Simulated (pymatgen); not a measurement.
# K₂SO₄: X-ray and neutron lines compared

K₂SO₄ (space group Cmcm, No. 63), a = 5.886 Å, b = 9.877 Å and c = 7.867 Å (computed by DFT). The two patterns below are simulations from the same structure, for Cu Kα radiation (1.5418 Å) and neutrons of 1.5402 Å (without magnetic scattering). The axis d doesn’t depend on the wavelength, so lines of the same planes stand at the same place.

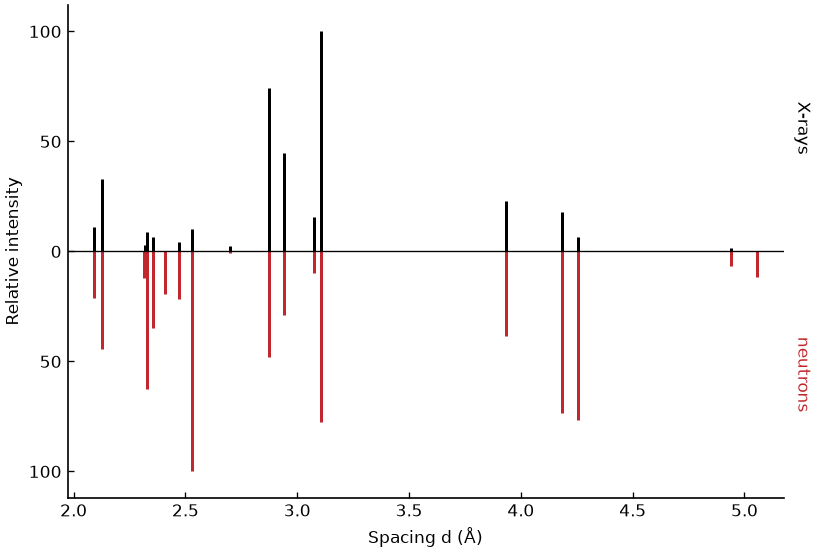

In the range that both cover, (112) (d = 3.105 Å) is the strongest line with X-rays and (220) (d = 2.528 Å) with neutrons. (220) goes from 10 % with X-rays to 100 % with neutrons. (130) goes from 74 % with X-rays to 48 % with neutrons. X-rays scatter from electrons, so K with 19 of them outweighs O with 8, and the atoms' scattering falls off towards small d. Neutrons scatter from nuclei, without such a fall-off, and with scattering lengths that have nothing to do with the number of electrons: 3.7 fm for K, 2.8 fm for S and 5.8 fm for O. The X-ray pattern was computed with B factors of 1.3 to 1.7 Å², the neutron pattern with the atoms at rest. Both patterns are scaled to their strongest line in the range shown, and some weak lines are left out. Whether K₂SO₄ takes this structure at room conditions isn't tested here.

Wall times of the underlying runs (pymatgen, K2SO4), all on 1 thread of Arm Neoverse N1, shared host:

| run | wall time |
| --- | --- |
| X-ray powder pattern | 2.5 s |
| neutron powder pattern | 2.1 s |
